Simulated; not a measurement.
# Au(NCMe)H (C₂H₄AuN): one molecule under many settings

Aim: run Au(NCMe)H (C₂H₄AuN) under a spread of inputs, and see what each costs and gives.

Method: the settings change from run to run; program: unnamed code, Gaussian basis.

**1. The geometry**

The geometry comes from an earlier relaxation with B3LYP-D4/def2-SVP; it is a stationary point, not always the lowest conformer. Au takes a core potential in def2 sets; no spin-orbit term is included.

8 atoms, charge 0, spin multiplicity 1.

Atoms are counted from 1 here; the program's logs count them from 0.

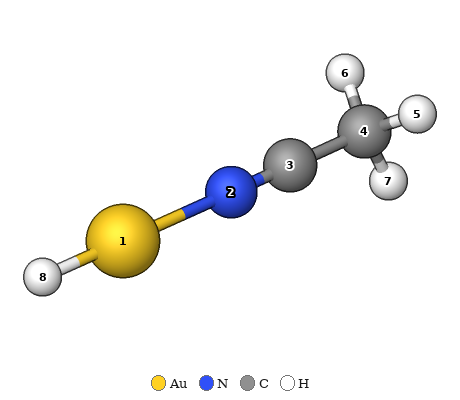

The geometry (gold amber, nitrogen blue, carbon grey, hydrogen white); atoms are numbered from 1 in the order of the file.

**2. SPW92/def2-SVPD**

Set apart from the defaults: multiplicity 3, coordinates scaled by 0.92.

Input file in.yaml:

```yaml
crystal:
  periodic: [false, false, false]
  atoms:
    - {symbol: Au, position_ang: [-0.012497, 0.007305, -2.746240]}
    - {symbol: N, position_ang: [-0.008977, -0.000879, -0.793180]}
    - {symbol: C, position_ang: [-0.002348, -0.002702, 0.269157]}
    - {symbol: C, position_ang: [0.007145, -0.004362, 1.607227]}
    - {symbol: H, position_ang: [0.250435, 0.915889, 1.952121]}
    - {symbol: H, position_ang: [0.686677, -0.673445, 1.947173]}
    - {symbol: H, position_ang: [-0.907886, -0.256601, 1.959438]}
    - {symbol: H, position_ang: [-0.012549, 0.014787, -4.195695]}
basis:
  gaussian: {orbitals: def2-SVPD}
magnetization: {spin_polarized: true, initial_magnetization: 2}
hamiltonian: {xc: {name: SPW92}}
output: {forces: true}
```

The run is started by

```
$ dft run in.yaml --threads 4 --pin off --events-out ev --progress --plain --max-ram 3916MiB
```

Log (excerpt; [...] marks lines left out):

```text
Functional definition: SPW92
  name "SPW92"
  cite "Dirac, Proc. Camb. Phil. Soc. 26, 376 (1930) doi:10.1017/S0305004100016108"
  cite "Slater, Phys. Rev. 81, 385 (1951) doi:10.1103/PhysRev.81.385"
  cite "Perdew & Wang, Phys. Rev. B 45, 13244 (1992) doi:10.1103/PhysRevB.45.13244"
[...]
1096 factors; their error is unknown
[...]
mean field -7276.06158339 eV, -267.3903312978 hartree, gradient 8.6e-11 eV, S^2 2.001459; 6 other end points of the search recorded, 0 dependent functions left out
[...]
reference -7276.06162258 eV, -267.3903327381 hartree; 22, 20 occupied and 105, 107 virtual orbitals, 1096 factors
Total energy: -7276.06162258 eV, -267.3903327381 hartree
Atom 0 at    -0.012497     0.007305    -2.746240 Å, force     0.003921    -0.005349     1.210598 eV/Å
Atom 1 at    -0.008977    -0.000879    -0.793180 Å, force    -0.087359     0.039618   -17.259733 eV/Å
Atom 2 at    -0.002348    -0.002702     0.269157 Å, force    -0.125591    -0.109198    13.999374 eV/Å
Atom 3 at     0.007145    -0.004362     1.607227 Å, force     0.089797     0.034219    -0.031876 eV/Å
Atom 4 at     0.250435     0.915889     1.952121 Å, force     0.979670     3.810947     1.761705 eV/Å
Atom 5 at     0.686677    -0.673445     1.947173 Å, force     2.776952    -2.778187     1.715006 eV/Å
Atom 6 at    -0.907886    -0.256601     1.959438 Å, force    -3.636020    -1.006152     1.533713 eV/Å
Atom 7 at    -0.012549     0.014787    -4.195695 Å, force    -0.001370     0.014102    -2.928787 eV/Å
Dipole moment:    -0.011101    -0.008279     0.968095 e Å
```

Wall time 34 s (4 threads of Arm Neoverse V1, shared host).

Largest force 17.260 eV/Å, dipole 4.65 D, ⟨S²⟩ 2.001.

**3. CAM-B3LYP/def2-TZVP**

Input file in.yaml:

```yaml
crystal:
  periodic: [false, false, false]
  atoms:
    - {symbol: Au, position_ang: [-0.013584, 0.007940, -2.985044]}
    - {symbol: N, position_ang: [-0.009757, -0.000955, -0.862153]}
    - {symbol: C, position_ang: [-0.002552, -0.002937, 0.292562]}
    - {symbol: C, position_ang: [0.007766, -0.004742, 1.746986]}
    - {symbol: H, position_ang: [0.272212, 0.995532, 2.121871]}
    - {symbol: H, position_ang: [0.746388, -0.732006, 2.116492]}
    - {symbol: H, position_ang: [-0.986833, -0.278915, 2.129824]}
    - {symbol: H, position_ang: [-0.013640, 0.016073, -4.560538]}
basis:
  gaussian: {orbitals: def2-TZVP}
hamiltonian: {xc: {name: CAM-B3LYP}}
scf: {omitted_lower_state_checks: [starts]}
```

Same command.

Log (excerpt; [...] marks lines left out):

```text
Functional definition: CAM-B3LYP
  name "CAM-B3LYP"
  cite "Yanai, Tew & Handy, Chem. Phys. Lett. 393, 51 (2004) doi:10.1016/j.cplett.2004.06.011"
  cite "Iikura, Tsuneda, Yanai & Hirao, J. Chem. Phys. 115, 3540 (2001) doi:10.1063/1.1383587"
  cite "Becke, Phys. Rev. A 38, 3098 (1988) doi:10.1103/PhysRevA.38.3098"
  cite "Lee, Yang & Parr, Phys. Rev. B 37, 785 (1988) doi:10.1103/PhysRevB.37.785"
  cite "Vosko, Wilk & Nusair, Can. J. Phys. 58, 1200 (1980) doi:10.1139/p80-159"
[...]
  # Exact exchange under (alpha + beta erf(omega r))/r, Becke's under what is left of 1/r.
[...]
1070 factors; their error is unknown
284 factors; integrals over basis functions are off by at most 4.4e-5 eV
[...]
mean field -7321.14937992 eV, -269.0472772587 hartree, gradient 6.2e-5 eV, S^2 0.000000; 0 other end points of the search recorded, 0 dependent functions left out
reference -7321.14950945 eV, -269.0472820189 hartree; 21, 21 occupied and 136, 136 virtual orbitals, 1070 factors
Total energy: -7321.14950945 eV, -269.0472820189 hartree
Checks for a lower state left out: starts
```

Wall time 2.2 s (4 threads of Arm Neoverse V1, shared host).

**4. BLYP/def2-SVPD**

Set apart from the defaults: charge -1, multiplicity 2, coordinates scaled by 1.05, D4 dispersion.

Input file in.yaml:

```yaml
crystal:
  periodic: [false, false, false]
  atoms:
    - {symbol: Au, position_ang: [-0.014263, 0.008337, -3.134296]}
    - {symbol: N, position_ang: [-0.010245, -0.001003, -0.905260]}
    - {symbol: C, position_ang: [-0.002680, -0.003083, 0.307190]}
    - {symbol: C, position_ang: [0.008155, -0.004979, 1.834335]}
    - {symbol: H, position_ang: [0.285822, 1.045308, 2.227965]}
    - {symbol: H, position_ang: [0.783707, -0.768606, 2.222317]}
    - {symbol: H, position_ang: [-1.036175, -0.292860, 2.236315]}
    - {symbol: H, position_ang: [-0.014322, 0.016876, -4.788565]}
basis:
  gaussian: {orbitals: def2-SVPD}
total_charge: -1
magnetization: {spin_polarized: true, initial_magnetization: 1}
hamiltonian: {xc: {name: BLYP}, dispersion: d4}
scf: {omitted_lower_state_checks: [starts]}
output: {forces: true}
```

Same command.

Log (excerpt; [...] marks lines left out):

```text
Functional definition: BLYP
  name "BLYP"
  cite "Becke, Phys. Rev. A 38, 3098 (1988) doi:10.1103/PhysRevA.38.3098"
  cite "Lee, Yang & Parr, Phys. Rev. B 37, 785 (1988) doi:10.1103/PhysRevB.37.785"
[...]
1096 factors; their error is unknown
[...]
mean field -7317.45151432 eV, -268.9113832044 hartree, gradient 2.2e-7 eV, S^2 0.750850; 0 other end points of the search recorded, 0 dependent functions left out
[...]
reference -7317.45188809 eV, -268.9113969404 hartree; 22, 21 occupied and 105, 106 virtual orbitals, 1096 factors
Total energy: -7317.80815230 eV, -268.9244894084 hartree
Atom 0 at    -0.014263     0.008337    -3.134296 Å, force    -0.069391    -0.343462    -0.136425 eV/Å
Atom 1 at    -0.010245    -0.001003    -0.905260 Å, force    -0.101983    -0.565530     1.508384 eV/Å
Atom 2 at    -0.002680    -0.003083     0.307190 Å, force     0.311288     1.600504    -0.638136 eV/Å
Atom 3 at     0.008155    -0.004979     1.834335 Å, force     0.024050     0.155947    -0.861951 eV/Å
Atom 4 at     0.285822     1.045308     2.227965 Å, force    -0.411607    -1.554010    -0.535214 eV/Å
Atom 5 at     0.783707    -0.768606     2.222317 Å, force    -0.307205     0.378846    -0.106402 eV/Å
Atom 6 at    -1.036175    -0.292860     2.236315 Å, force     0.528795     0.201430    -0.170092 eV/Å
Atom 7 at    -0.014322     0.016876    -4.788565 Å, force     0.026053     0.126275     0.939836 eV/Å
Dipole moment:     0.034103     0.195521    -1.039380 e Å
Checks for a lower state left out: starts
```

Run time: 11 s. Hardware: 4 threads of Arm Neoverse V1, shared host.

Largest force 1.751 eV/Å, ⟨S²⟩ 0.751.

**5. The runs in one table**

```csv
level,charge,multiplicity,geometry,functions,energy (eV),time
SPW92/def2-SVPD,0,3,scaled,127,-7276.062,34 s
CAM-B3LYP/def2-TZVP,0,1,relaxed,157,-7321.150,2.2 s
BLYP/def2-SVPD,-1,2,scaled,127,-7317.808,11 s
```

**6. Results**

| quantity | value |
| --- | --- |
| runs | 3 |
| quickest | CAM-B3LYP/def2-TZVP, 2.2 s |
| slowest | SPW92/def2-SVPD, 34 s |

The runs differ in state or geometry as well as level, so their energies can't be set against each other. SPW92/def2-SVPD took 15 times as long as CAM-B3LYP/def2-TZVP. The jobs differ in tasks and options as well as level.
